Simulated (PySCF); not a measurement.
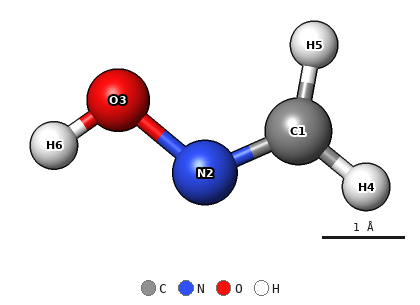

*The structure (ball-and-stick view, seen on its broad side; atoms are numbered from 1 in the order of the input).*

Bond lengths as drawn: C–H 1.08 to 1.09 Å, C–N 1.26 Å, H–O 0.97 Å and N–O 1.39 Å.

## Single-point calculation of CH3NO

The run: single-point calculation of CH3NO (formaldoxime), SMILES C=NO. Method and program: TPSS/def2-TZVP, RKS (PySCF 2.14.0).

The geometry comes from this level: GFN2-xTB.

The input (run.py)
```python
from pyscf import gto, dft

mol = gto.M(
    atom='''
C     -0.646970     0.287100    -0.538110
N     -0.049470    -0.553420     0.178870
O      1.120090    -0.115520     0.784220
H     -1.555160    -0.043500    -1.010430
H     -0.304790     1.305140    -0.702260
H      1.436290    -0.879800     1.287700
''',
    basis='def2-tzvp',
    verbose=4,
    max_memory=1860,
)

mf = dft.RKS(mol)
mf.xc = 'tpss'
mf.grids.level = 5
mf.conv_tol = 1e-10
mf.kernel()
if not mf.converged:
    mf = mf.newton().run(mf.mo_coeff, mf.mo_occ)

e_final = mf.e_tot
print('E = %.10f Eh' % e_final)
```

Hardware: 1 thread of Arm Neoverse V1, 24 GiB of memory available, shared host.

Run as:
```bash
OMP_NUM_THREADS=1 python run.py
```

What the program printed
```
PySCF version 2.14.0

[INPUT] num. atoms = 6
[INPUT] num. electrons = 24
[INPUT] charge = 0
[INPUT] spin (= nelec alpha-beta = 2S) = 0
[INPUT] symmetry False subgroup None
[INPUT] Mole.unit = angstrom
[INPUT] Symbol           X                Y                Z      unit          X                Y                Z       unit  Magmom
[INPUT]  1 C     -0.646970000000   0.287100000000  -0.538110000000 AA   -1.222596110810   0.542540370363  -1.016880524890 Bohr   0.0
[INPUT]  2 N     -0.049470000000  -0.553420000000   0.178870000000 AA   -0.093484751382  -1.045812231857   0.338015311901 Bohr   0.0
[INPUT]  3 O      1.120090000000  -0.115520000000   0.784220000000 AA    2.116663334864  -0.218301161910   1.481961021406 Bohr   0.0
[INPUT]  4 H     -1.555160000000  -0.043500000000  -1.010430000000 AA   -2.938826479879  -0.082203086419  -1.909435968044 Bohr   0.0
[INPUT]  5 H     -0.304790000000   1.305140000000  -0.702260000000 AA   -0.575969625506   2.466357154215  -1.327079068237 Bohr   0.0
[INPUT]  6 H      1.436290000000  -0.879800000000   1.287700000000 AA    2.714194735452  -1.662581044392   2.433400330602 Bohr   0.0

nuclear repulsion = 70.8741479736022
number of shells = 45
number of NR pGTOs = 162
number of NR cGTOs = 111
basis = def2-tzvp
ecp = {}

******** <class 'pyscf.dft.rks.RKS'> ********
method = RKS
initial guess = minao
damping factor = 0
level_shift factor = 0
DIIS = <class 'pyscf.scf.diis.CDIIS'>
diis_start_cycle = 1
diis_space = 8
diis_damp = 0
SCF conv_tol = 1e-10
SCF conv_tol_grad = None
SCF max_cycles = 50
direct_scf = True
direct_scf_tol = 1e-13
XC library pyscf.dft.libxc version 7.0.0
    S. Lehtola, C. Steigemann, M. J.T. Oliveira, and M. A.L. Marques.,  SoftwareX 7, 1–5 (2018)
XC functionals = tpss
    J. Tao, J. P. Perdew, V. N. Staroverov, and G. E. Scuseria.,  Phys. Rev. Lett. 91, 146401 (2003)
    J. Tao, J. P. Perdew, V. N. Staroverov, and G. E. Scuseria.,  Phys. Rev. Lett. 91, 146401 (2003)
radial grids:
    Treutler-Ahlrichs [JCP 102, 346 (1995); DOI:10.1063/1.469408] (M4) radial grids

becke partition: Becke, JCP 88, 2547 (1988); DOI:10.1063/1.454033
pruning grids: <function nwchem_prune>
grids dens level: 5
symmetrized grids: False
atomic radii adjust function: <function treutler_atomic_radii_adjust>
small_rho_cutoff = 0
Set gradient conv threshold to 1e-05
Initial guess from minao.
tot grids = 198696
init E= -170.152554666038
  HOMO = -0.30712736772511  LUMO = -0.0889674889225667  gap/eV = 5.93643
cycle= 1 E= -169.846509680579  delta_E= 0.306  |g|= 0.597  |ddm|=  1.8
  HOMO = -0.132882868949046  LUMO = -0.00382833293636509  gap/eV = 3.51175
cycle= 2 E= -169.617783269027  delta_E= 0.229  |g|= 1.24  |ddm|= 1.02
  HOMO = -0.223213200402071  LUMO = -0.0187970852297745  gap/eV = 5.56245
cycle= 3 E= -169.895256033716  delta_E= -0.277  |g|= 0.243  |ddm|= 0.798
  HOMO = -0.235613928663706  LUMO = -0.0425890440682153  gap/eV = 5.25247
cycle= 4 E= -169.908079335465  delta_E= -0.0128  |g|= 0.0893  |ddm|= 0.212
  HOMO = -0.242573904795004  LUMO = -0.0430931280126856  gap/eV = 5.42815
cycle= 5 E= -169.909158305487  delta_E= -0.00108  |g|= 0.0607  |ddm|= 0.0821
  HOMO = -0.236769425618745  LUMO = -0.0386598672249221  gap/eV = 5.39084
cycle= 6 E= -169.90997286957  delta_E= -0.000815  |g|= 0.00758  |ddm|= 0.0417
  HOMO = -0.237356443223652  LUMO = -0.0393786160317369  gap/eV = 5.38725
cycle= 7 E= -169.909984866514  delta_E= -1.2e-05  |g|= 0.00106  |ddm|= 0.00488
  HOMO = -0.237315757842592  LUMO = -0.0393006713638471  gap/eV = 5.38826
cycle= 8 E= -169.909985132874  delta_E= -2.66e-07  |g|= 0.000154  |ddm|= 0.000851
  HOMO = -0.237318589198975  LUMO = -0.0393070215361853  gap/eV = 5.38817
cycle= 9 E= -169.909985138688  delta_E= -5.81e-09  |g|= 2.66e-05  |ddm|= 0.000156
  HOMO = -0.237321865625169  LUMO = -0.039308471526315  gap/eV = 5.38822
cycle= 10 E= -169.909985138855  delta_E= -1.67e-10  |g|= 5.62e-06  |ddm|= 3.09e-05
  HOMO = -0.237321264869056  LUMO = -0.0393081974028497  gap/eV = 5.38821
cycle= 11 E= -169.909985138864  delta_E= -8.61e-12  |g|= 8.43e-07  |ddm|= 5.04e-06
  HOMO = -0.237321137707277  LUMO = -0.0393082217510532  gap/eV = 5.38821
```

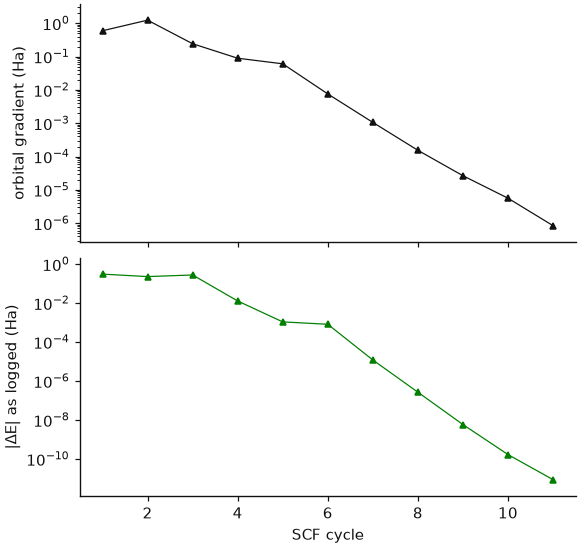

*Convergence of the self-consistent field: orbital gradient and size of the energy change against the SCF cycle.*

The residual comes down, with one marked jump up, by a factor of about 2, at step 2.

```
Extra cycle  E= -169.909985138862  delta_E= 1.71e-12  |g|= 2.05e-06  |ddm|= 1.77e-06
converged SCF energy = -169.909985138862
E = -169.9099851389 Eh
```

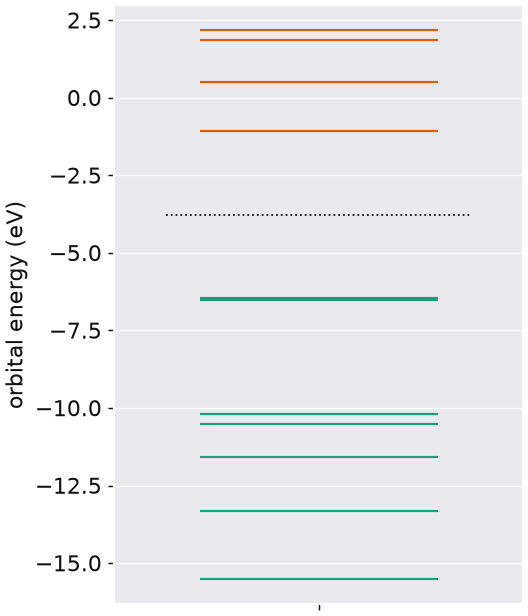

*Orbital energies near the frontier; the dotted line parts filled from empty levels, and levels within 0.02 eV of each other stand side by side.*

Highest filled −6.46 eV, lowest empty −1.07 eV, 5.39 eV apart.

Results in brief

```json
{"quantity": "outcome", "value": "converged"}
{"quantity": "total energy", "value": "−169.909985 hartree"}
{"quantity": "basis functions", "value": "111"}
{"quantity": "HOMO", "value": "−6.46 eV"}
{"quantity": "LUMO", "value": "−1.07 eV"}
{"quantity": "dipole moment", "value": "0.08 D"}
{"quantity": "wall time", "value": "40 s"}
{"quantity": "peak memory", "value": "0.63 GiB"}
```
